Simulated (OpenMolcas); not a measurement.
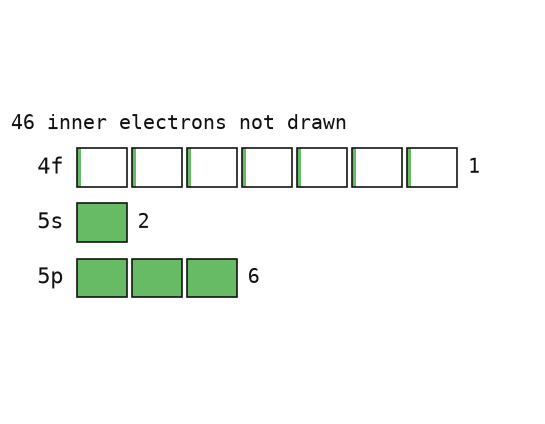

*The outer shells of the leading configuration of the lowest level: a box for each of the 2l + 1 orbitals, shaded by the share of the shell that is filled, with the electron count at the right.*

Run report: Ce³⁺, multiconfigurational calculation

Ce³⁺, among 8 point charges of −1 e at 2.76 Å, hexagonal bipyramid (D6h), axial distortion 0.89, whose field is part of the energies. Computed at this level: state-averaged CASSCF, active space 1 electron in the shell 4f, basis ANO-RCC-VTZP, DKH2 scalar Hamiltonian, spin-orbit coupling by RASSI with atomic mean-field integrals (OpenMolcas).

### Input file
```
&GATEWAY
Coord
1

Ce 0.0 0.0 0.0
Basis=ANO-RCC-VTZP
Group=XYZ
NoMove
AngMom=0.0 0.0 0.0
AMFI
XField
4 Angstrom 0
2.760000 0.000000 0.000000 -1.000000
1.380000 2.390230 0.000000 -1.000000
1.380000 -2.390230 0.000000 -1.000000
0.000000 0.000000 2.456400 -1.000000
&SEWARD
&RASSCF
FileOrb=start.orb
Symmetry=2
Spin=2
nActEl=1 0 0
Inactive=15 12
Ras2=0 7
CIRoot=7 7 1
SDav=7
CIMx=300
Iter=120 100
PrWF=0.3
OrbListing=Nothing
MaxOrb=0
>>> COPY $Project.JobIph JOB001
&RASSI
NrOfJobIphs=1 7
1 2 3 4 5 6 7
IphNames
JOB001
EJob
SpinOrbit
DIPRint=1.0
SOCoupling=1000.0
Subsets=2
Property=9
'ANGMOM' 1 'ANGMOM' 2 'ANGMOM' 3 'MLTPL  1' 1 'MLTPL  1' 2 'MLTPL  1' 3
'AMFI' 1 'AMFI' 2 'AMFI' 3
SOProperty=3
'ANGMOM' 1 'ANGMOM' 2 'ANGMOM' 3
```

The file start.orb holds starting orbitals from an earlier step. A driver script formed the levels outside the program, from RASSI's spin-orbit matrix and the active-space energies, averaged over the components of each term or state.

Hardware: 1 CPU thread, shared host.

Command:
```bash
OMP_NUM_THREADS=1 MOLCAS_MEM=2252 MOLCAS_PROJECT=a pymolcas a.inp > a.log  # once for each step of the input, in one work folder
```

### The program's output (extracts)
```
--- SEWARD ---
Basis set label: CE.ANO-RCC...8S7P5D3F2G1H.

      Electronic valence basis set:
      ------------------
      Associated Effective Charge  58.000000 au
      Associated Actual Charge     58.000000 au
      Nuclear Model: Point charge

      Shell  nPrim  nBasis  Cartesian Spherical Contaminant
         s      25       8        X
         p      22       7        X
         d      15       5                 X
         f      11       3                 X
         g       4       2                 X
         h       2       1                 X
                  Relativistic Douglas-Kroll-Hess integrals:
                    - DKH order of Hamiltonian: 2
                    - DKH order of Properties : 0
                  Atomic mean-field integrals
--- RASSCF ---
Wave function specifications:
      -----------------------------

      Number of closed shell electrons          54
      Number of electrons in active shells       1
      Max number of holes in RAS1 space          0
      Max nr of electrons in RAS3 space          0
      Number of inactive orbitals               27
      Number of active orbitals                  7
      Number of secondary orbitals              70
      Spin quantum number                      0.5
      State symmetry                             2
Orbital specifications:
      -----------------------

      Symmetry species                           1   2
                                                ag  au
      Frozen orbitals                            0   0
      Inactive orbitals                         15  12
      Active orbitals                            0   7
      RAS1 orbitals                              0   0
      RAS2 orbitals                              0   7
      RAS3 orbitals                              0   0
      Secondary orbitals                        36  34
      Deleted orbitals                           0   0
      Number of basis functions                 51  53
      Number of CSFs                             7
      Number of root(s) required                 7
      Iter CI   SX   CI       RASSCF       Energy    max ROT     max BLB   max BLB  Level Ln srch  Step   QN
          iter iter root      energy       change     param      element    value   shift minimum  type update
 Nr of preliminary CI iterations:   1
      Total energies have been shifted. Add                -8000.00 au
        1   1   14    0  -856.77172153    0.00E+00   7.04E-02   11  21 2  9.43E-02*  0.48   0.00    SX    NO
        2   1   12    0  -856.79213413   -2.04E-02*  7.20E-03   11  25 1  2.63E-02*  0.58   0.00    SX    NO
        3   1   11    0  -856.79365615   -1.52E-03*  2.64E-03   11  21 2  1.05E-02*  0.57   0.00    SX    NO
        4   1   10    0  -856.79382608   -1.70E-04*  8.91E-04   11  21 2  3.52E-03*  0.57   0.00    SX    NO
        5   1    8    0  -856.79384918   -2.31E-05*  4.59E-04   11  21 2  1.52E-03*  0.57   1.52    LS   YES
        6   1    9    0  -856.79385222   -3.04E-06*  2.39E-04   12  26 1 -8.77E-04*  0.57   1.00    QN   YES
        7   1    8    0  -856.79385349   -1.27E-06* -6.42E-05   12  16 2  2.29E-04*  0.57   0.94    QN   YES
        8   1    7    0  -856.79385357   -7.37E-08* -5.63E-05   12  16 2  1.35E-04*  0.57   1.88    LS   YES
        9   1    7    0  -856.79385359   -2.06E-08*  2.66E-05   12  16 2  5.22E-05   0.57   1.00    QN   YES
       10   1    6    0  -856.79385359   -6.78E-09  -9.61E-06   12  16 2  1.39E-05   0.57   1.28    QN   YES
      Convergence after 10 iterations
       11   1    6    0  -856.79385359   -6.08E-10  -9.61E-06   12  22 2 -3.15E-06   0.57   1.28    QN   YES
      Natural orbitals and occupation numbers for root  1
      sym 2:   0.000000  -0.000000  -0.000000  -0.000000   0.000000   1.000000  -0.000000
      Natural orbitals and occupation numbers for root  2
      sym 2:   0.000000   1.000000  -0.000000   0.000000   0.000000   0.000000   0.000000
      Natural orbitals and occupation numbers for root  3
      sym 2:   0.000000   0.000000  -0.000000   0.000000   1.000000   0.000000  -0.000000
::    RASSCF root number  1 Total energy:  -8856.79502971
::    RASSCF root number  2 Total energy:  -8856.79502971
::    RASSCF root number  3 Total energy:  -8856.79397116
::    RASSCF root number  4 Total energy:  -8856.79397116
::    RASSCF root number  5 Total energy:  -8856.79322751
::    RASSCF root number  6 Total energy:  -8856.79295939
::    RASSCF root number  7 Total energy:  -8856.79278651
--- RASSI ---
SPIN-FREE ENERGIES:
  (Shifted by EMIN (a.u.) =      -8856.7950297119)

 SF State       Relative EMIN(au)   Rel lowest level(eV)    D:o, cm**(-1)      L_eff

     1             0.0000000000        0.0000000000              0.0000         3.0
     2             0.0000000000        0.0000000000              0.0000         3.0
     3             0.0010585523        0.0288046752            232.3254         3.0
     4             0.0010585523        0.0288046752            232.3254         3.0
     5             0.0018022028        0.0490404366            395.5378         3.0
     6             0.0020703177        0.0563362155            454.3822         3.0
     7             0.0022432046        0.0610407074            492.3265         3.0
     Dipole printing threshold changed to   1.00000000E+00
Eigenvalues of complex Hamiltonian:
   -----------------------------------
  (Shifted by EMIN (a.u.) =      -8856.7950297119)

 SO State       Relative EMIN(au)   Rel lowest level(eV)    D:o, cm**(-1)     J-value

     1            -0.0059948418        0.0000000000              0.0000         2.1
     2            -0.0059948418        0.0000000000              0.0000         2.1
     3            -0.0048239115        0.0318626368            256.9895         2.5
     4            -0.0048239115        0.0318626368            256.9895         2.5
     5            -0.0046181923        0.0374605415            302.1396         1.2
     6            -0.0046181923        0.0374605415            302.1396         1.2
     7             0.0050431001        0.3003577007           2422.5482         2.6
     8             0.0050431001        0.3003577007           2422.5482         2.6
     9             0.0054905432        0.3125332487           2520.7506         3.2
    10             0.0054905432        0.3125332487           2520.7506         3.2
    11             0.0063789294        0.3367074683           2715.7289         3.5
    12             0.0063789294        0.3367074683           2715.7289         3.5
    13             0.0067572027        0.3470008089           2798.7503         1.4
    14             0.0067572027        0.3470008089           2798.7503         1.4
Weights of the five most important spin-orbit-free states for each spin-orbit state.

 SO State  Total energy (au)           Spin-free states, spin, and weights
 -------------------------------------------------------------------------------------------------------
    1        -0.005995       1 0.5  0.3756    2 0.5  0.3756    3 0.5  0.1244    4 0.5  0.1244    7 0.5  0.0000
    2        -0.005995       1 0.5  0.3756    2 0.5  0.3756    3 0.5  0.1244    4 0.5  0.1244    7 0.5  0.0000
    3        -0.004824       6 0.5  0.3846    4 0.5  0.3077    3 0.5  0.3077    5 0.5  0.0000    7 0.5  0.0000
    4        -0.004824       6 0.5  0.3846    4 0.5  0.3077    3 0.5  0.3077    5 0.5  0.0000    7 0.5  0.0000
    5        -0.004618       5 0.5  0.4167    7 0.5  0.3856    2 0.5  0.0988    1 0.5  0.0988    6 0.5  0.0000
    6        -0.004618       5 0.5  0.4167    7 0.5  0.3856    2 0.5  0.0988    1 0.5  0.0988    6 0.5  0.0000
    7         0.005043       1 0.5  0.4002    2 0.5  0.4002    5 0.5  0.1255    7 0.5  0.0742    3 0.5  0.0000
    8         0.005043       1 0.5  0.4002    2 0.5  0.4002    5 0.5  0.1255    7 0.5  0.0742    3 0.5  0.0000
    9         0.005491       3 0.5  0.3756    4 0.5  0.3756    2 0.5  0.1244    1 0.5  0.1244    5 0.5  0.0000
   10         0.005491       3 0.5  0.3756    4 0.5  0.3756    2 0.5  0.1244    1 0.5  0.1244    5 0.5  0.0000
   11         0.006379       6 0.5  0.6154    4 0.5  0.1923    3 0.5  0.1923    5 0.5  0.0000    7 0.5  0.0000
   12         0.006379       6 0.5  0.6154    4 0.5  0.1923    3 0.5  0.1923    5 0.5  0.0000    7 0.5  0.0000
```

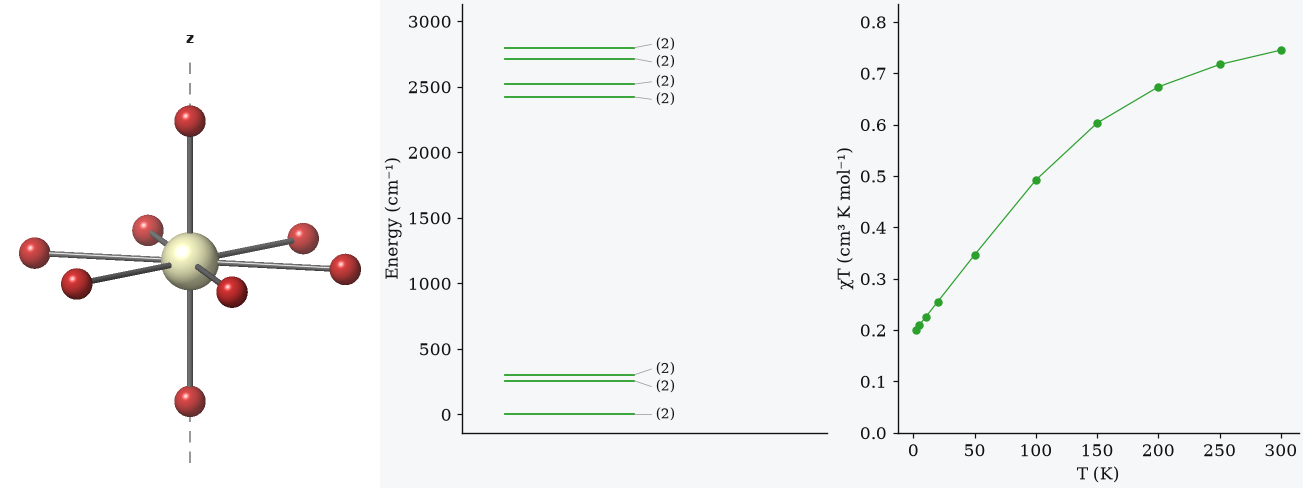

*Ce³⁺ (4f) among 8 point charges of −1 e at 2.76 Å, arranged as: hexagonal bipyramid (D6h), axial distortion 0.89, with its levels and susceptibility. Labels give the representation in O, Td, D4 or D3 as the site allows (double group for half-integer spin) where it could be assigned and, in brackets, the degeneracy; spin-free states, where drawn, share the zero of the spin-orbit levels. Powder susceptibility by Van Vleck's formula.*

The ground level is a Kramers doublet, 100 % from states of spin multiplicity 2, effective J = 2.50, with |mJ| = 3/2 the largest share (100 %). Its principal g values are 0.00, 0.00 and 2.50, easy-axis. The next level lies at 257 cm⁻¹. The lowest J multiplet spreads over 302 cm⁻¹. χT is 0.201 cm³ K mol⁻¹ at 2 K and 0.745 at 300 K, an effective moment of 2.44 μB.

### Key numbers

```
                                 quantity                value
                                  outcome            converged
      energy of the lowest spin-free term  −8856.79503 hartree
    energy of the lowest spin-orbit level  −8856.80102 hartree
largest spread among components of a term             0.0 cm⁻¹
                                wall time                3.5 s
```

### Notes

Limits: point charges have no covalency.
